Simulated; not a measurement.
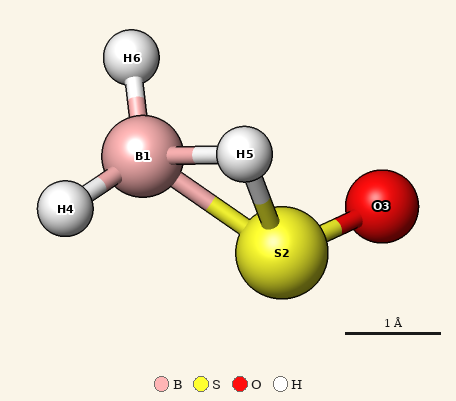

The structure as given in the input (ball-and-stick view, seen at a tilt; atoms are numbered from 1 in the order of the input). Bond lengths as drawn: B–H 1.19 to 1.44 Å, B–S 1.79 Å, H–S 1.57 Å and O–S 1.46 Å.

**Single-point calculation, with input and output: BH$_{3}$SO**

The run: single-point calculation of BH$_{3}$SO. Method and program: RKS wB97M-V/def2-TZVPP.

The geometry comes from this level: PBE0-D4/def2-TZVP.

## Input file
```yaml
crystal:
  periodic: [false, false, false]
  atoms:
    - {symbol: B, position_ang: [-0.681062, 0.302859, -0.822293]}
    - {symbol: S, position_ang: [-0.010587, -0.684747, 0.509840]}
    - {symbol: O, position_ang: [1.169647, -0.157705, 1.196965]}
    - {symbol: H, position_ang: [-1.578213, -0.278470, -1.356364]}
    - {symbol: H, position_ang: [-1.218387, 0.316760, 0.509050]}
    - {symbol: H, position_ang: [-0.222249, 1.354218, -1.133110]}
basis:
  gaussian: {orbitals: def2-TZVPP}
hamiltonian: {xc: {name: wB97M-V}}
```

Machine: 2 threads of Arm Neoverse V2, 23 GiB of memory available, shared host.

Command:
```bash
dft run in.yaml --threads 2 --pin off --events-out ev --progress --plain --max-ram 4352MiB
```

## Log
```
Functional definition: wB97M-V
  name "wB97M-V"
  cite "Mardirossian & Head-Gordon, J. Chem. Phys. 144, 214110 (2016) doi:10.1063/1.4952647"
  cite "Becke, J. Chem. Phys. 107, 8554 (1997) doi:10.1063/1.475007"
  cite "Vydrov & Van Voorhis, J. Chem. Phys. 133, 244103 (2010) doi:10.1063/1.3521275"
  # Of w^i u^j: cxij and so on, Table III.
  parameter omega = 0.3/bohr
  parameter cx = 0.15
  parameter cx01 = 1.007
  parameter cx10 = 0.259
  parameter css00 = 0.443
  parameter css04 = -1.437
  parameter css10 = -4.535
  parameter css20 = -3.390
  parameter css43 = 4.278
  parameter cos00 = 1.000
  parameter cos10 = 1.358
  parameter cos20 = 2.924
  parameter cos21 = -8.812
  parameter cos60 = -1.390
  parameter cos61 = 9.142
  parameter b = 6.0
  parameter c = 0.01
  gx(w, u) = 1 - cx + cx01*u + cx10*w
  gss(w, u) = css00 + css04*u^4 + css10*w + css20*w^2 + css43*w^4*u^3
  gos(w, u) = cos00 + cos10*w + (cos20 + cos21*u)*w^2 + (cos60 + cos61*u)*w^6
  exchange = spin_sum(e_x_unif_sr(omega)*gx(b97_w, b97_u_x)) + cx*exact_x_sr(omega) + exact_x_lr(omega)
  correlation = spin_sum(e_c_pw_mod_same_spin*gss(b97_w, b97_u_same))
      + integral(e_c_pw_mod_opposite_spin*gos(b97_w_opposite, b97_u_opposite)) + vv10(b, c)
788 factors; their error is unknown
181 factors; integrals over basis functions are off by at most 1.2e-5 eV
mean field evaluation 1: about -13601.2352 eV, gradient 4.8e1 eV
mean field evaluation 2: about -13596.1824 eV, gradient 7.4e1 eV
mean field evaluation 4: about -13605.3942 eV, gradient 2.0e0 eV
mean field evaluation 8: about -13605.4107 eV, gradient 3.8e-2 eV
mean field evaluation 16: about -13605.4137 eV, gradient 2.3e-4 eV
mean field -13605.41367327 eV, -499.9897304119 hartree, gradient 1.5e-5 eV, S^2 0.000000; 0 other end points of the search recorded, 0 dependent functions left out
reference -13605.41371546 eV, -499.9897319624 hartree; 16, 16 occupied and 130, 130 virtual orbitals, 788 factors
Total energy: -13605.41371546 eV, -499.9897319624 hartree
```

## Results in brief

| quantity | value |
| --- | --- |
| outcome | converged |
| total energy | −13605.4137 eV |
| SCF solution under orbital rotations | stable |
| wall time | 4.7 s (CPU time 9.2 s) |
| peak memory | 0.29 GiB |
